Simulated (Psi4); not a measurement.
# C2H3FO (acetyl fluoride) at r2SCAN/aug-cc-pVDZ

What is the energy change on altering one bond length of C2H3FO (acetyl fluoride) at r2SCAN/aug-cc-pVDZ? 

The calculation is run with Psi4 1.11.

1 further run of the same task is left out (set aside as unsound or not needed).

**The experiment to reproduce.**

NIST CCCBDB quotes, for the gas: dipole moment 2.96 D.

How close the calculation comes is told below.

**1. The structure to begin with**

C2H3FO has 7 atoms, charge 0, and is taken as a singlet. SMILES: `CC(=O)F`. The coordinates come from a PBE0-D4/def2-TZVP relaxation.

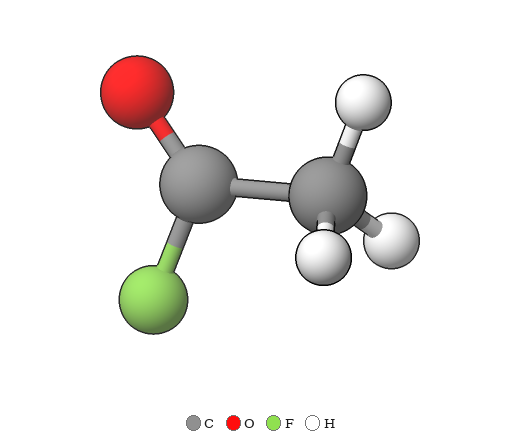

Viewed from a chosen angle; carbon grey, oxygen red, fluorine green, hydrogen white.

**2. Energy and forces at r2SCAN/aug-cc-pVDZ**

The input, run.py:

```python
import psi4

psi4.set_memory(1600000000)
psi4.set_num_threads(1)
psi4.set_output_file('output.dat', False)

mol = psi4.geometry("""
C
C 1 1.487591
O 2 1.179108 1 129.23661
F 2 1.351327 3 120.21988 1 -179.99686
H 1 1.086721 2 109.93339 3 0.00208
H 1 1.091693 5 110.35991 2 -120.7854
H 1 1.091703 5 110.35909 6 -118.42866
units angstrom
symmetry c1
""")

psi4.set_options({
    'basis': 'aug-cc-pVDZ',
    'puream': True,
    'e_convergence': 1e-09,
    'd_convergence': 1e-08,
    'scf_type': 'pk',
    'dft_radial_points': 99,
    'dft_spherical_points': 590,
})

e_tot, wfn = psi4.gradient('r2scan', return_wfn=True)
psi4.oeprop(wfn, 'MAYER_INDICES', 'QUADRUPOLE', 'MULLIKEN_CHARGES', title='R2SCAN')
print('gradient / Eh bohr^-1')
print(e_tot.np.round(6))
print(f'energy = {wfn.energy():.10f} Eh')
```

Run with:

```bash
$ python run.py
```

output.dat:

```text
[...]
  Running in c1 symmetry.
[...]
  Nuclear repulsion =  119.233290192534483
[...]
  Multiplicity = 1
[...]
  Nalpha       = 16
  Nbeta        = 16
[...]
    Number of basis functions: 119
[...]
   @RKS iter   1:  -252.69164910690546   -2.05300e-01   6.98332e-03 DIIS/ADIIS
[...]
   @RKS iter  12:  -253.00743999346079   -2.98428e-12   4.51718e-09 DIIS
[...]
    Orbital Energies [Eh]
    ---------------------
    Doubly Occupied:
       1A    -24.541043     2A    -18.993911     3A    -10.218106
       4A    -10.081775     5A     -1.217136     6A     -1.049961
       7A     -0.750156     8A     -0.584111     9A     -0.490038
      10A     -0.480000    11A     -0.464524    12A     -0.406606
      13A     -0.400524    14A     -0.363950    15A     -0.349720
      16A     -0.281165
[...]
  @RKS Final Energy:  -253.00743999346079
   => Energetics <=
    Nuclear Repulsion Energy =            119.2332901925344828
    One-Electron Energy =                -583.0965527384881852
    Two-Electron Energy =                 241.7373583027279267
    DFT Exchange-Correlation Energy =     -30.8815357502350061
    Empirical Dispersion Energy =           0.0000000000000000
    VV10 Nonlocal Energy =                  0.0000000000000000
    Total Energy =                       -253.0074399934607925
[...]
  -Total Gradient:
     Atom            X                  Y                   Z
    ------   -----------------  -----------------  -----------------
       1       -0.000002661422     0.000030612233    -0.000801583292
       2       -0.000007039303    -0.000885784850     0.018960350453
       3        0.000002676478     0.019032116227    -0.015863255388
       4        0.000001103781    -0.017927084953    -0.006453440923
       5        0.000000851148     0.004434527722     0.001345166303
       6        0.003461044192    -0.002458153455     0.001486952963
       7       -0.003455978652    -0.002455360225     0.001482396176
[...]
 Multipole Moments:
 ------------------------------------------------------------------------------------
     Multipole            Electronic (a.u.)      Nuclear  (a.u.)        Total (a.u.)
 ------------------------------------------------------------------------------------
 L = 1.  Multiply by 2.5417464519 to convert [e a0] to [Debye]
 Dipole X            :          0.0000724           -0.0000884           -0.0000160
 Dipole Y            :          1.6579021           -1.4380426            0.2198595
 Dipole Z            :          4.4328354           -5.5793643           -1.1465289
 Magnitude           :                                                    1.1674188
 L = 2.  Multiply by 1.3450342976 to convert [e a0^2] to [Debye ang]
 Quadrupole XX       :        -21.3937265            5.5217487          -15.8719778
 Quadrupole XY       :         -0.0024335            0.0023447           -0.0000888
[...]
  Mulliken Charges: (a.u.)
   Center  Symbol    Alpha    Beta     Spin     Total
       1     C     2.80265  2.80265  0.00000  0.39470
       2     C     2.67052  2.67052  0.00000  0.65895
       3     O     4.20956  4.20956  0.00000 -0.41913
       4     F     4.73068  4.73068  0.00000 -0.46136
       5     H     0.54907  0.54907  0.00000 -0.09814
       6     H     0.51876  0.51876  0.00000 -0.03752
       7     H     0.51875  0.51875  0.00000 -0.03750
   Total alpha = 16.00000, Total beta = 16.00000, Total charge = -0.00000
  Mayer Bond Indices:
[...]
```

On the terminal:

```text
gradient / Eh bohr^-1
[[-3.0000e-06  3.1000e-05 -8.0200e-04]
 [-7.0000e-06 -8.8600e-04  1.8960e-02]
 [ 3.0000e-06  1.9032e-02 -1.5863e-02]
 [ 1.0000e-06 -1.7927e-02 -6.4530e-03]
 [ 1.0000e-06  4.4350e-03  1.3450e-03]
 [ 3.4610e-03 -2.4580e-03  1.4870e-03]
 [-3.4560e-03 -2.4550e-03  1.4820e-03]]
energy = -253.0074399935 Eh
```

Run time: 2.2 min. Hardware: 1 thread of AMD EPYC 7R43 (Zen 3), shared host; peak memory 0.74 GiB.

**3. The distorted shape at the same level**

The input, calc.py:

```python
import psi4

psi4.set_memory(1600000000)
psi4.set_num_threads(1)
psi4.set_output_file('run.log', False)

mol = psi4.geometry("""
C      0.52290234     0.48094853     0.98961745
C     -1.70735244     0.38759606    -0.71911071
O     -3.86262288     0.13939943    -0.21113343
F     -0.98131966     0.63700211    -3.15462753
H     -0.08179113     0.27884232     2.94174233
H      2.23110515    -1.47992012     0.33416027
H      1.51387472     2.27119947     0.72688882
units au
symmetry c1
""")

psi4.set_options({
    'basis': 'aug-cc-pVDZ',
    'reference': 'rks',
    'puream': True,
    'e_convergence': 1e-09,
    'd_convergence': 1e-08,
    'scf_type': 'pk',
    'dft_radial_points': 99,
    'dft_spherical_points': 590,
})

e = psi4.gradient("r2scan", molecule=mol)
print('gradient / Eh bohr^-1')
print(e.np.round(6))
```

Run with:

```bash
$ python calc.py
```

run.log:

```text
[...]
  Running in c1 symmetry.
[...]
  Nuclear repulsion =  118.113740776464752
[...]
  Multiplicity = 1
[...]
  Nalpha       = 16
  Nbeta        = 16
[...]
    Number of basis functions: 119
[...]
   @RKS iter   1:  -252.63733572630781   -2.24170e-01   6.98772e-03 ADIIS/DIIS
[...]
   @RKS iter  12:  -252.97155372712490   -2.03784e-11   9.77381e-09 DIIS
[...]
    Orbital Energies [Eh]
    ---------------------
    Doubly Occupied:
       1A    -24.540555     2A    -18.996087     3A    -10.220002
       4A    -10.107884     5A     -1.216806     6A     -1.051794
       7A     -0.739899     8A     -0.581898     9A     -0.487309
      10A     -0.473506    11A     -0.465223    12A     -0.406901
      13A     -0.373291    14A     -0.364037    15A     -0.345422
      16A     -0.282463
[...]
  @RKS Final Energy:  -252.97155372712490
   => Energetics <=
    Nuclear Repulsion Energy =            118.1137407764647520
    One-Electron Energy =                -580.8849153233043126
    Two-Electron Energy =                 240.5862583862681561
    DFT Exchange-Correlation Energy =     -30.7866375665534733
    Empirical Dispersion Energy =           0.0000000000000000
    VV10 Nonlocal Energy =                  0.0000000000000000
    Total Energy =                       -252.9715537271248991
[...]
 Multipole Moments:
 ------------------------------------------------------------------------------------
     Multipole            Electronic (a.u.)      Nuclear  (a.u.)        Total (a.u.)
 ------------------------------------------------------------------------------------
 L = 1.  Multiply by 2.5417464519 to convert [e a0] to [Debye]
 Dipole X            :         -2.7445384            3.7514996            1.0069612
 Dipole Y            :          0.2896369           -0.1998108            0.0898262
 Dipole Z            :         -3.9279866            4.4558681            0.5278814
 Magnitude           :                                                    1.1404817
[...]
  -Total Gradient:
     Atom            X                  Y                   Z
    ------   -----------------  -----------------  -----------------
       1       -0.047150234179     0.056628628364     0.020018142510
       2       -0.022108036224     0.004354589511    -0.006964664441
       3        0.024707161855     0.002198189662    -0.007193333022
       4       -0.004709815965    -0.002697322474     0.017517768758
       5       -0.001078764559     0.004673295283    -0.004494150266
       6        0.056535910703    -0.064780872544    -0.021254321173
       7       -0.006458532873    -0.000445989469     0.002403290160
[...]
```

The script printed:

```text
gradient / Eh bohr^-1
[[-0.04715   0.056629  0.020018]
 [-0.022108  0.004355 -0.006965]
 [ 0.024707  0.002198 -0.007193]
 [-0.00471  -0.002697  0.017518]
 [-0.001079  0.004673 -0.004494]
 [ 0.056536 -0.064781 -0.021254]
 [-0.006459 -0.000446  0.002403]]
```

It took 2.7 min on 1 thread of AMD EPYC 7R43 (Zen 3), shared host; peak memory 0.74 GiB.

**4. Results**

At r2SCAN/aug-cc-pVDZ:

| quantity | value |
| --- | --- |
| first shape: total energy | -253.00744 Eh |
| first shape: dipole moment | 2.97 D |
| first shape: HOMO energy | -7.65 eV |
| first shape: LUMO energy | -1.36 eV |
| first shape: HOMO–LUMO gap | 6.29 eV |
| first shape: largest force on an atom | 1.274 eV/Å |
| distorted shape: total energy | -252.97155 Eh |
| distorted shape: dipole moment | 2.90 D |
| distorted shape: HOMO energy | -7.69 eV |
| distorted shape: LUMO energy | -1.85 eV |
| distorted shape: HOMO–LUMO gap | 5.84 eV |
| distorted shape: largest force on an atom | 4.554 eV/Å |
| energy change with the C1–H6 bond stretched from 1.092 to 1.419 Å | 0.977 eV |

**Reading.** With the C1–H6 bond stretched from 1.092 to 1.419 Å the energy rises by 0.98 eV (94.2 kJ/mol). The first shape isn't relaxed at this level, so the change isn't measured from a minimum. The largest force (first shape) is 1.27 eV/Å: the shape isn't a stationary point for this species at this level. Experiment gives 2.96 D for the dipole moment (NIST CCCBDB), so the computed value is within 0.01 D.
